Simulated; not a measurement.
# Ta_Li in LiTaF6 (R-3), charge +2

One charge state (+2) of a antisite in LiTaF6 (R-3), run in a cell of 64 host atoms with 1 Li taken out and 1 Ta put in.

Main program and level: unnamed code; plane-wave PAW DFT, PBEsol; relaxation and single points of a defect supercell at fixed charge in a uniform background.

## (1) Set-up

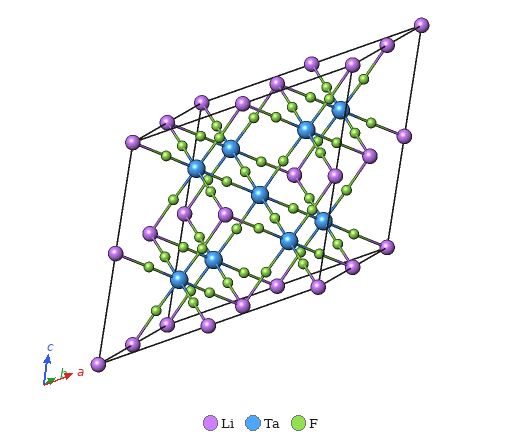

The cell as given, slightly off an axis (lithium purple, tantalum blue, fluorine green). Bonds to atoms that aren't drawn are left out. Some periodic images of atoms are drawn too.

The cell holds 64 atoms: 7 Li, 9 Ta and 48 F. Cell: a = 11.134 Å, b = 11.134 Å, c = 11.134 Å, α = 60.0°, β = 60.0°, γ = 60.0°. It derives from LiTaF6 (space group R-3). Nearest the centre at fractional (0.250, 0.750, 0.750): Ta25 at 0.00 Å, F29 at 2.03 Å, F30 at 2.03 Å, F27 at 2.03 Å, F31 at 2.03 Å, F32 at 2.03 Å, F28 at 2.03 Å, Ta2 at 3.94 Å. The cell carries charge +2.

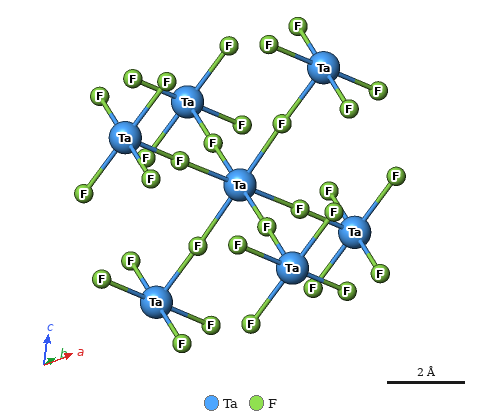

The atoms within 5 Å of the centre.

As a file:

```xyz
64
Lattice="5.5634 3.2120 9.0934 -5.5634 3.2120 9.0934 0.0000 -6.4240 9.0934" Properties=species:S:1:pos:R:3 pbc="T T T"
Li    0.0000    0.0000    6.8200
Ta    0.0000    0.0000    0.0000
F     1.4170   -0.8578    7.9924
F    -1.4514   -0.7983    7.9924
F     0.0343    1.6561    7.9924
F    -1.4170    0.8578    5.6477
F     1.4514    0.7983    5.6477
F    -0.0343   -1.6561    5.6477
Li    0.0000   -3.2120   11.3667
Ta    0.0000   -3.2120    4.5467
F     1.4170   -4.0698   12.5391
F    -1.4514   -4.0103   12.5391
F     0.0343   -1.5559   12.5391
F    -1.4170   -2.3542   10.1944
F     1.4514   -2.4137   10.1944
F    -0.0343   -4.8681   10.1944
Li   -2.7817    1.6060   11.3667
Ta   -2.7817    1.6060    4.5467
F    -1.3646    0.7482   12.5391
F    -4.2331    0.8077   12.5391
F    -2.7474    3.2621   12.5391
F    -4.1987    2.4638   10.1944
F    -1.3303    2.4043   10.1944
F    -2.8160   -0.0501   10.1944
Ta   -2.7817   -1.6060   15.9134
Ta   -2.7817   -1.6060    9.0934
F    -1.3646   -2.4638   17.0858
F    -4.2331   -2.4043   17.0858
F    -2.7474    0.0501   17.0858
F    -4.1987   -0.7482   14.7411
F    -1.3303   -0.8077   14.7411
F    -2.8160   -3.2621   14.7411
Li    2.7817    1.6060   11.3667
Ta    2.7817    1.6060    4.5467
F     4.1987    0.7482   12.5391
F     1.3303    0.8077   12.5391
F     2.8160    3.2621   12.5391
F     1.3646    2.4638   10.1944
F     4.2331    2.4043   10.1944
F     2.7474   -0.0501   10.1944
Li    2.7817   -1.6060   15.9134
Ta    2.7817   -1.6060    9.0934
F     4.1987   -2.4638   17.0858
F     1.3303   -2.4043   17.0858
F     2.8160    0.0501   17.0858
F     1.3646   -0.7482   14.7411
F     4.2331   -0.8077   14.7411
F     2.7474   -3.2621   14.7411
Li    0.0000    3.2120   15.9134
Ta    0.0000    3.2120    9.0934
F     1.4170    2.3542   17.0858
F    -1.4514    2.4137   17.0858
F     0.0343    4.8681   17.0858
F    -1.4170    4.0698   14.7411
F     1.4514    4.0103   14.7411
F    -0.0343    1.5559   14.7411
Li    0.0000    0.0000   20.4601
Ta    0.0000    0.0000   13.6401
F     1.4170   -0.8578   21.6325
F    -1.4514   -0.7983   21.6325
F     0.0343    1.6561   21.6325
F    -1.4170    0.8578   19.2878
F     1.4514    0.7983   19.2878
F    -0.0343   -1.6561   19.2878
```

Screening for the image-charge correction: ε∞ = 2.05, ε0 = 6.02, from a response run on this crystal (DFPT, PBEsol) at that run's own cell.

The cell's shortest repeat is 11.1 Å.

## (2) Relaxing the atoms, PBEsol

Each atom starts 0.05 Å or so off its site in a random direction: a symmetric start keeps its symmetry, and would miss off-centre moves and Jahn–Teller distortions. Forces are taken at one point at (¼, ¼, ¼). The cell holds 2 electrons fewer than the neutral one, with a uniform background that keeps it neutral on the whole.

A first try with fixed occupations did not converge (60 cycles in all, 44 s). This run has a Fermi–Dirac width of 0.01 eV.

The input, qp2.relax_smeared/input.yaml:

```yaml
crystal:
  lattice:
    - [2.78168827, 1.60600849, 4.54669974]
    - [-2.78168827, 1.60600849, 4.54669974]
    - [0.0, -3.21201693, 4.54669976]
  atoms:
    - { symbol: Li, position: [0.5, 0.5, 0.5] }
    - { symbol: Ta, position: [0.0, 0.0, 0.0] }
    - { symbol: F, position: [0.75164152, 0.24222291, 0.76398235] }
    - { symbol: F, position: [0.24222291, 0.76398235, 0.75164152] }
    - { symbol: F, position: [0.76398235, 0.75164152, 0.24222291] }
    - { symbol: F, position: [0.24835848, 0.75777709, 0.23601765] }
    - { symbol: F, position: [0.75777709, 0.23601765, 0.24835848] }
    - { symbol: F, position: [0.23601765, 0.24835848, 0.75777709] }
  supercell: [2, 2, 2]
  defects: [{ substitution: { at: 24, symbol: Ta } }]
total_charge: 2
basis:
  ecutwfc: 420
  xc_grid: 2
hamiltonian:
  xc: pbesol
kpoints:
  mp_grid: { grid: [1, 1, 1], shift: [0.25, 0.25, 0.25] }
scf:
  occupations: { method: fermi_dirac, width: 0.01 }
  max_iter: 60
output:
  forces: true
  charged_corrections: { epsilon: 2.05, static_epsilon: 6.02 }
relax:
  f_tol: 0.02
  max_steps: 80
  random_displacement: { amplitude: 0.05, seed: 2261 }
checkpoint:
  write: "../qp2.relax_smeared.run"
  compress: false
  write_wavefunctions: true
  write_every: 100000
```

Started as:

```bash
> dft run input.yaml --threads 4 --pin off --max-ram 7536MiB --backend cpu --events-out ev --progress --plain --runs-dir out
```

Numbers of over 12 decimals in the logs are rounded to 6 here.

The log of the run:

```text
[... repeated set-up lines and file paths are left out, and long positions are rounded to six places ...]
Engine: dft, aarch64-unknown-linux-gnu
Pseudopotentials: kind: paw
Pseudopotential: Li, paw, valence charge 3, recommended cutoff 420 eV (normal), Li.paw
Pseudopotential: Ta, paw, valence charge 13, recommended cutoff 420 eV (normal), Ta.paw
Pseudopotential: F, paw, valence charge 7, recommended cutoff 420 eV (normal), F.paw
Functional definition: PBEsol
  exchange = pbesol_x
  correlation = pbesol_c
Crystal: 64 atoms, lattice volume = 974.976 Å³
Basis set: ecut = 420 eV, 19063 PW (Γ), exchange–correlation on 150×150×150 points (8 copies of the dense FFT grid, shifted against one another)
Bands: 300, of which v1, the nominal top of the filled ones, is band 236 counted from 1 (235 counted from 0)
Symmetry: 1 space group operations
k-points: 1
Non-local potential: Li, projectors of the file, l = 0: 3, l = 1: 2, l = 2: 1
Non-local potential: Ta, projectors of the file, l = 0: 3, l = 1: 2, l = 2: 2, l = 3: 1
Non-local potential: F, projectors of the file, l = 0: 2, l = 1: 2, l = 2: 1
PAW form: soft (Blöchl's): semilocal exchange-correlation on the pseudo side does not see the compensation charge
PAW frozen core: Ta, regenerated for the run's functional, and the local potential with it (the file was generated under x = pbe(κ = 0.804, μ = 0.219515), c = pbe(β = 0.066725))
PAW frozen core: F, regenerated for the run's functional, and the local potential with it (the file was generated under x = pbe(κ = 0.804, μ = 0.219515), c = pbe(β = 0.066725))
PAW one-centre angular grid: Li, 110 points (default); XC on 64 Gauss nodes
PAW one-centre angular grid: Ta, 590 points (default); XC on 64 Gauss nodes
PAW one-centre angular grid: F, 110 points (default); XC on 64 Gauss nodes
Initial density: superposition of atomic densities (neutral atoms scaled as one to the charged cell's electrons: chi_scale 0, normalization atom), corrected by the library's trained network
Initial wavefunctions: pseudopotential atomic-orbital guess
Functional: x = pbesol(κ = 0.804, μ = 0.123457), c = pbesol(β = 0.046)
SCF iter   1: F=—  HF=-128174.814810 eV  |F-HF|=—  |Δ(HF+E_count)|=         —  Δρ=7.86e-3  dr2=9.79e-1  ethr=1.77e-3  ⟨swp⟩=6.0  Hψ=1021  notcnv=0  defer=42
preconditioner: auto → LDOS  [metal: Δε(μ)=0.008 eV  Ē_g=14.985 eV  σ=0.010 eV  W_gap=0.19  n_scr=258 (ndim 8)  ℏωp=23.2 eV  f_vac=0.280  D(μ)=98.48/eV (n_scr^D=1242)  β→1.0]
SCF iter   2: F=—  HF=-128175.179404 eV  |F-HF|=—  |Δ(HF+E_count)|=   3.65e-1  Δρ=2.16e-2  dr2=2.81e0  ethr=2.08e-4  ⟨swp⟩=2.0  Hψ=582  notcnv=0  defer=57  recentre
SCF iter   3: F=—  HF=-128174.674625 eV  |F-HF|=—  |Δ(HF+E_count)|=   5.05e-1  Δρ=8.45e-3  dr2=4.10e-1  ethr=2.08e-4  ⟨swp⟩=3.0  Hψ=576  notcnv=0  defer=57
SCF iter   4: F=—  HF=-128174.699555 eV  |F-HF|=—  |Δ(HF+E_count)|=   2.49e-2  Δρ=1.05e-2  dr2=5.81e-1  ethr=8.68e-5  ⟨swp⟩=2.0  Hψ=478  notcnv=0  defer=57
SCF iter   5: F=—  HF=-128174.663618 eV  |F-HF|=—  |Δ(HF+E_count)|=   3.59e-2  Δρ=6.79e-3  dr2=2.37e-1  ethr=8.68e-5  ⟨swp⟩=3.0  Hψ=350  notcnv=0  defer=54
SCF iter   6: F=—  HF=-128174.658317 eV  |F-HF|=—  |Δ(HF+E_count)|=   5.30e-3  Δρ=4.78e-3  dr2=1.22e-1  ethr=5.03e-5  ⟨swp⟩=1.0  Hψ=246  notcnv=0  defer=54
SCF iter   7: F=—  HF=-128174.665376 eV  |F-HF|=—  |Δ(HF+E_count)|=   7.06e-3  Δρ=7.95e-3  dr2=3.18e-1  ethr=2.58e-5  ⟨swp⟩=2.0  Hψ=249  notcnv=0  defer=54  recentre
SCF iter   8: F=—  HF=-128174.656439 eV  |F-HF|=—  |Δ(HF+E_count)|=   8.94e-3  Δρ=2.98e-3  dr2=4.89e-2  ethr=2.58e-5  ⟨swp⟩=2.0  Hψ=247  notcnv=0  defer=54
SCF iter   9: F=—  HF=-128174.655302 eV  |F-HF|=—  |Δ(HF+E_count)|=   1.14e-3  Δρ=1.42e-3  dr2=1.13e-2  ethr=1.04e-5  ⟨swp⟩=1.0  Hψ=246  notcnv=0  defer=54
SCF iter  10: F=—  HF=-128174.657468 eV  |F-HF|=—  |Δ(HF+E_count)|=   2.17e-3  Δρ=3.96e-3  dr2=8.18e-2  ethr=2.40e-6  ⟨swp⟩=2.0  Hψ=478  notcnv=0  defer=54  recentre
SCF iter  11: F=—  HF=-128174.655302 eV  |F-HF|=—  |Δ(HF+E_count)|=   2.17e-3  Δρ=1.43e-3  dr2=1.14e-2  ethr=2.40e-6  ⟨swp⟩=2.0  Hψ=478  notcnv=0  defer=54
SCF iter  12: F=—  HF=-128174.655005 eV  |F-HF|=—  |Δ(HF+E_count)|=   2.97e-4  Δρ=3.87e-4  dr2=8.61e-4  ethr=2.40e-6  ⟨swp⟩=1.0  Hψ=246  notcnv=0  defer=54
SCF iter  13: F=—  HF=-128174.656180 eV  |F-HF|=—  |Δ(HF+E_count)|=   1.17e-3  Δρ=1.12e-4  dr2=8.29e-5  ethr=1.82e-7  ⟨swp⟩=1.0  Hψ=300  notcnv=0  defer=54
SCF iter  14: F=—  HF=-128174.656192 eV  |F-HF|=—  |Δ(HF+E_count)|=   1.24e-5  Δρ=4.97e-5  dr2=1.58e-5  ethr=1.76e-8  ⟨swp⟩=2.0  Hψ=384  notcnv=0  defer=54
SCF iter  15: F=—  HF=-128174.656198 eV  |F-HF|=—  |Δ(HF+E_count)|=   6.27e-6  Δρ=1.01e-4  dr2=5.24e-5  ethr=2.12e-9  ⟨swp⟩=3.0  Hψ=778  notcnv=0  recentre
SCF iter  16: F=—  HF=-128174.656197 eV  |F-HF|=—  |Δ(HF+E_count)|=   1.11e-6  Δρ=7.96e-5  dr2=3.34e-5  ethr=3.36e-9  ⟨swp⟩=2.0  Hψ=478  notcnv=0  defer=54
SCF iter  17: F=-128174.656197 eV  HF=-128174.656198 eV  |F-HF|=5.91e-7  |Δ(HF+E_count)|=   2.01e-7  Δρ=1.91e-5  dr2=2.10e-6  ethr=2.12e-9  ⟨swp⟩=2.0  Hψ=782  notcnv=0
SCF 1 converged in 17 iterations: F = -128174.656197 eV  dr2 = 2.10e-6
  greatest PAW one-centre occupation: 1.000 electrons in one spin orbital (limit 2), on the Ta atom at site 33 (counted from 0), in its partial waves of l = 0
relax step   1: F+E_penalty+E_count = -128174.65619691 eV  Δ(F+E_penalty+E_count) = +0.000e0 eV  max|allowed force component| = 5.392e0 eV/Å  Δτ_max = 0.0000 Å  (17 SCF iters, dr2 threshold 1.00e-5 eV, accepted)
[... the SCF cycles and remarks between the steps are left out from here to the last step ...]
relax step   2: F+E_penalty+E_count = -128177.11218648 eV  Δ(F+E_penalty+E_count) = -2.456e0 eV  max|allowed force component| = 1.610e0 eV/Å  Δτ_max = 0.1069 Å  (29 SCF iters, dr2 threshold 1.00e-4 eV, accepted)
relax step   3: F+E_penalty+E_count = -128177.37050208 eV  Δ(F+E_penalty+E_count) = -2.583e-1 eV  max|allowed force component| = 5.277e-1 eV/Å  Δτ_max = 0.1016 Å  (21 SCF iters, dr2 threshold 1.00e-4 eV, accepted)
relax step   4: F+E_penalty+E_count = -128177.46039317 eV  Δ(F+E_penalty+E_count) = -8.989e-2 eV  max|allowed force component| = 3.316e-1 eV/Å  Δτ_max = 0.0739 Å  (32 SCF iters, dr2 threshold 2.48e-5 eV, accepted)
relax step   5: F+E_penalty+E_count = -128177.49645033 eV  Δ(F+E_penalty+E_count) = -3.606e-2 eV  max|allowed force component| = 1.949e-2 eV/Å  Δτ_max = 0.0797 Å  (27 SCF iters, dr2 threshold 1.18e-5 eV, accepted)
relax step   6: F+E_penalty+E_count = -128177.49645745 eV  Δ(F+E_penalty+E_count) = -7.122e-6 eV  max|allowed force component| = 1.986e-2 eV/Å  Δτ_max = 0.0000 Å  (16 SCF iters, accepted)
relax step   7: F+E_penalty+E_count = -128177.50436462 eV  Δ(F+E_penalty+E_count) = -7.907e-3 eV  max|allowed force component| = 1.121e-1 eV/Å  Δτ_max = 0.0663 Å  (57 SCF iters, accepted)
relax step   8: F+E_penalty+E_count = -128177.50937105 eV  Δ(F+E_penalty+E_count) = -5.006e-3 eV  max|allowed force component| = 1.222e-1 eV/Å  Δτ_max = 0.0568 Å  (20 SCF iters, dr2 threshold 1.26e-5 eV, accepted)
relax step   9: F+E_penalty+E_count = -128177.51354799 eV  Δ(F+E_penalty+E_count) = -4.177e-3 eV  max|allowed force component| = 5.432e-2 eV/Å  Δτ_max = 0.0238 Å  (18 SCF iters, dr2 threshold 1.49e-5 eV, accepted)
relax step  10: F+E_penalty+E_count = -128177.51459914 eV  Δ(F+E_penalty+E_count) = -1.051e-3 eV  max|allowed force component| = 1.367e-2 eV/Å  Δτ_max = 0.0090 Å  (41 SCF iters, dr2 threshold 5.83e-7 eV, accepted)
iter 1 solved again at ethr=7.92e-11 eV; its pass at ethr=3.10e-3 eV (dr2=3.74e-7 eV) is discarded
SCF iter   1: F=—  HF=-128177.514786 eV  |F-HF|=—  |Δ(HF+E_count)|=         —  Δρ=4.81e-6  dr2=3.79e-7  ethr=7.92e-11  ⟨swp⟩=2.0  Hψ=836  notcnv=0  defer=53
SCF iter   2: F=—  HF=-128177.514599 eV  |F-HF|=—  |Δ(HF+E_count)|=   1.87e-4  Δρ=1.00e-5  dr2=7.08e-7  ethr=7.92e-11  ⟨swp⟩=2.0  Hψ=485  notcnv=0  defer=53
SCF iter   3: F=—  HF=-128177.514600 eV  |F-HF|=—  |Δ(HF+E_count)|=   1.00e-7  Δρ=2.40e-5  dr2=3.38e-6  ethr=7.92e-11  ⟨swp⟩=2.0  Hψ=477  notcnv=0  defer=53  recentre
SCF iter   4: F=—  HF=-128177.514599 eV  |F-HF|=—  |Δ(HF+E_count)|=   1.07e-7  Δρ=3.46e-6  dr2=2.78e-7  ethr=7.92e-11  ⟨swp⟩=2.0  Hψ=477  notcnv=0  defer=53
SCF iter   5: F=—  HF=-128177.514599 eV  |F-HF|=—  |Δ(HF+E_count)|=   2.41e-8  Δρ=1.04e-5  dr2=7.21e-7  ethr=5.90e-11  ⟨swp⟩=2.0  Hψ=250  notcnv=0  defer=53  recentre
SCF iter   6: F=—  HF=-128177.514599 eV  |F-HF|=—  |Δ(HF+E_count)|=   3.12e-8  Δρ=5.42e-6  dr2=3.38e-7  ethr=5.90e-11  ⟨swp⟩=2.0  Hψ=477  notcnv=0  defer=53
SCF iter   7: F=—  HF=-128177.514599 eV  |F-HF|=—  |Δ(HF+E_count)|=   1.21e-8  Δρ=3.11e-6  dr2=1.97e-7  ethr=5.90e-11  ⟨swp⟩=1.0  Hψ=247  notcnv=0  defer=53
SCF iter   8: F=—  HF=-128177.514599 eV  |F-HF|=—  |Δ(HF+E_count)|=   8.27e-9  Δρ=4.15e-6  dr2=2.24e-7  ethr=4.18e-11  ⟨swp⟩=2.0  Hψ=468  notcnv=0  defer=53
SCF iter   9: F=—  HF=-128177.514599 eV  |F-HF|=—  |Δ(HF+E_count)|=   7.41e-9  Δρ=1.03e-5  dr2=6.47e-7  ethr=4.18e-11  ⟨swp⟩=2.0  Hψ=477  notcnv=0  defer=53  recentre
SCF iter  10: F=—  HF=-128177.514599 eV  |F-HF|=—  |Δ(HF+E_count)|=   2.32e-8  Δρ=2.13e-6  dr2=1.09e-7  ethr=4.18e-11  ⟨swp⟩=2.0  Hψ=250  notcnv=0  defer=53
SCF iter  11: F=—  HF=-128177.514599 eV  |F-HF|=—  |Δ(HF+E_count)|=   2.39e-9  Δρ=3.56e-6  dr2=1.35e-7  ethr=2.12e-11  ⟨swp⟩=3.0  Hψ=661  notcnv=0
SCF iter  12: F=-128177.514599 eV  HF=-128177.514599 eV  |F-HF|=7.90e-8  |Δ(HF+E_count)|=   1.60e-9  Δρ=2.56e-6  dr2=9.53e-8  ethr=2.12e-11  ⟨swp⟩=2.0  Hψ=685  notcnv=0
SCF 11 converged in 12 iterations: F = -128177.514599 eV  dr2 = 9.53e-8
relax step  11: F+E_penalty+E_count = -128177.51459931 eV  Δ(F+E_penalty+E_count) = -1.723e-7 eV  max|allowed force component| = 1.360e-2 eV/Å  Δτ_max = 0.0000 Å  (12 SCF iters, accepted)
NSCF: frozen V_eff on 1 k-points
the band table was solved once a step of the walk had ended and its energy, with any forces and stress, was formed, with the checks that follow a solve (1201 applications of the Hamiltonian). They found nothing against the state; [...]
SCF converged after 12 iterations
Free energy (F): -128177.514599 eV
Harris-Foulkes:  -128177.514599 eV  (|F-HF|=7.90e-8)
Internal energy: -128177.476427 eV  (E = F + TS)
E sigma→0 (E₀):  -128177.495513 eV
Entropy (-TS):   -0.038173 eV (-0.596 meV/atom)
Fermi energy:    4.831193 eV
--- Per-component energies (eV) ---
  E_band       = -6176.659269
  E_kinetic    = 13252.225951
  E_local      = -48426.806805  (includes V_loc(G=0)·N_el)
  E_nonlocal   = 3456.979743
  E_hartree    = 18271.333392
  E_xc         = -5749.628553
  E_vxc        = -6728.029446  (∫ρ·V_xc dr)
  E_paw        = -83883.373060  (= ΣΔE_a)
  E_vpaw       = -4273.795989  (= ΣTr[D̂ρ^β])
  E_aug_tail   = 0.099886  (compensation charges beyond the density's cutoff)
  E_ewald      = -25102.267045
  E_core_change = 3.960065  (= ΣΔE_core)
  E_smearing   = -0.038173  (= −TS)
  E_closure    = -0.000000  (closes the sum)
  E_deformation_potential = 20.343004  (in the stress; not in F)
  Σ components = -128177.514599   (vs F -128177.514599, Δ=0.00e0)
--- Forces (eV/Å), atoms counted from 1 ---
  atom   1  Li     0.00079100    -0.00021447    -0.00131721
  atom   2  Ta     0.00409350    -0.00262462     0.00315883
  [... 22 atoms left out ...]
  atom  25  Ta     0.00053070     0.00172744     0.00551947
  [... 1 atom left out ...]
  atom  27  F      0.00555745    -0.00922973    -0.00079529
  atom  28  F     -0.00742803    -0.00216255     0.00052201
  atom  29  F      0.00271366     0.01356367     0.00111313
  atom  30  F     -0.00543576     0.00813453    -0.00025821
  atom  31  F      0.00856753    -0.00066110    -0.00280966
  atom  32  F     -0.00279247    -0.00837393    -0.00658790
  [... 9 atoms left out ...]
  atom  42  Ta    -0.00401028    -0.01359730     0.00099504
  [... 7 atoms left out ...]
  atom  50  Ta    -0.00078528     0.00630342    -0.00230943
  [... 14 atoms left out ...]
  max |Σ_I F_I| component: 8.62e-6 eV/Å
--- Charged-cell corrections in eV (Makov–Payne, q = +2.000 e, ε = 6.020) ---
  F (periodic)     = -128177.514599  (uncorrected; the corrections below are reported, never added to it)
  E_corr1          = +1.393457  (monopole, q²α_M/2εL)
  F Makov-Payne    = -128176.121142  (F + E_corr1; no measured alignment; for a localised charge, not one spread in a band: unchecked)
  no potential alignment in this run, which stands beside a crystal: run the host's input off dft write-host-input, and read the two finished runs by dft place-levels (neither reads a slab, a wire or a sheet, whose cell leaves a vacuum)
--- Band table (eV) ---
  k-point 0: bands = ["-66.7778", "-66.7777", "-66.7732", "-66.7730", [... 292 left out ...] "11.8722", "11.8764", "11.9430", "12.7627"]
--- Relaxed structure (11 steps of the walk, 11 accepted, 0 SCFs on fresh bases) ---
  F+E_penalty+E_count = -128177.51459931 eV   max|allowed force component| = 1.360e-2 eV/Å
  atoms:
    - { symbol: Li, position: [0.250220, 0.249647, 0.250166] }
    - { symbol: Ta, position: [-0.007314, 0.004209, 0.010123] }
    [... 22 atoms left out ...]
    - { symbol: Ta, position: [0.250234, 0.749488, 0.750170] }
    [... 1 atom left out ...]
    - { symbol: F, position: [0.359926, 0.624204, 0.894393] }
    - { symbol: F, position: [0.123240, 0.894653, 0.858816] }
    - { symbol: F, position: [0.394175, 0.859454, 0.622549] }
    - { symbol: F, position: [0.140493, 0.874903, 0.605993] }
    - { symbol: F, position: [0.377347, 0.604391, 0.641483] }
    - { symbol: F, position: [0.106325, 0.639505, 0.877898] }
    [... 9 atoms left out ...]
    - { symbol: Ta, position: [0.505177, 0.009393, 0.492606] }
    [... 7 atoms left out ...]
    - { symbol: Ta, position: [0.510082, 0.491668, 0.005104] }
    [... 14 atoms left out ...]
```

Elapsed: 5.5 min, on 4 threads of Arm Neoverse V2, shared host; peak memory 1.9 GiB.

Step by step:

| step | energy less that of the first step (eV) | largest force component (eV/Å) |
| --- | --- | --- |
| 1 | 0.0000 | 5.3921 |
| 2 | -2.4560 | 1.6099 |
| 3 | -2.7143 | 0.5277 |
| 4 | -2.8042 | 0.3316 |
| 5 | -2.8403 | 0.0195 |
| 6 | -2.8403 | 0.0199 |
| 7 | -2.8482 | 0.1121 |
| 8 | -2.8532 | 0.1222 |
| 9 | -2.8574 | 0.0543 |
| 10 | -2.8584 | 0.0137 |
| 11 | -2.8584 | 0.0136 |

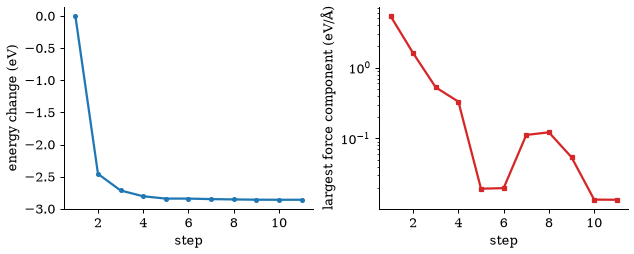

Energy and largest force along the relaxation.

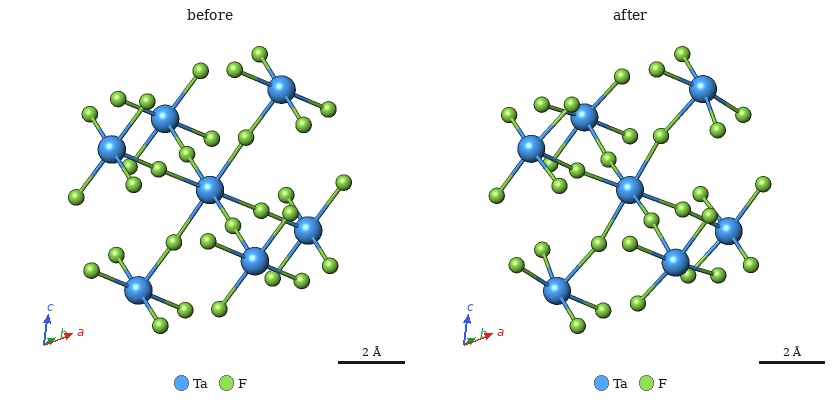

Before and after: the atoms that start within 5 Å of the centre. F36, which moves most, is ringed if it is among them.

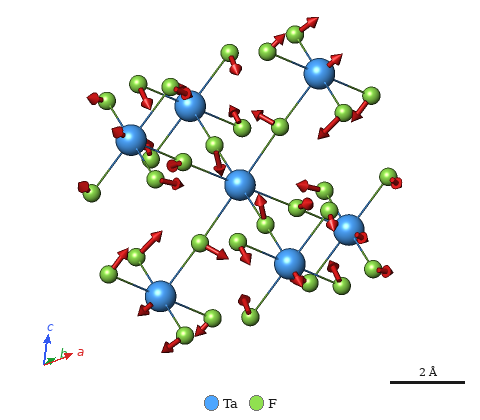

Displacements in the relaxation from the typed sites near the centre, exaggerated, the mean shift taken out; the longest in the cell stands for 0.28 Å.

The atoms that moved most (Å, from the sites as typed, ahead of the random displacement, the mean shift of all atoms taken out):

```csv
atom,dx,dy,dz,length
F36,-0.092,0.261,-0.032,0.279
F39,0.091,-0.261,0.030,0.278
F35,-0.190,-0.185,-0.007,0.265
F38,0.190,0.185,0.007,0.265
F40,-0.250,0.049,0.041,0.258
F37,0.250,-0.050,-0.041,0.258
F44,-0.141,0.049,-0.112,0.187
F47,0.140,-0.049,0.113,0.187
```

The largest force component ends at 0.0136 eV/Å, within the tolerance of 0.02 eV/Å. The energy fell by 2.86 eV, counted from the randomly displaced start.

Neighbours of Ta25 at the end:

```csv
atom,distance (Å)
F32,2.007
F29,2.007
F31,2.008
F30,2.008
F27,2.008
F28,2.008
Ta2,4.051
Ta58,4.051
Ta10,4.052
Ta50,4.052
Ta18,4.052
Ta42,4.052
```

(Part 1 of 2 ends here.)

[Logs are printed without paths, hosts, clocks, repeated set-up lines and the standing remarks that a program may print on its own settings, such as how far it seeks lower states.]

[Hosts, paths, dates, database ids (printed as entryN), source tags and the programs' standing remarks are cut or masked in the printed files.]

[A defect's name tells the site on which it was built; relaxed atoms can leave that site.]

[For some hosts the program warned that the k-mesh of the response run may be too coarse for force constants and the static dielectric constant; such warnings are not shown here.]
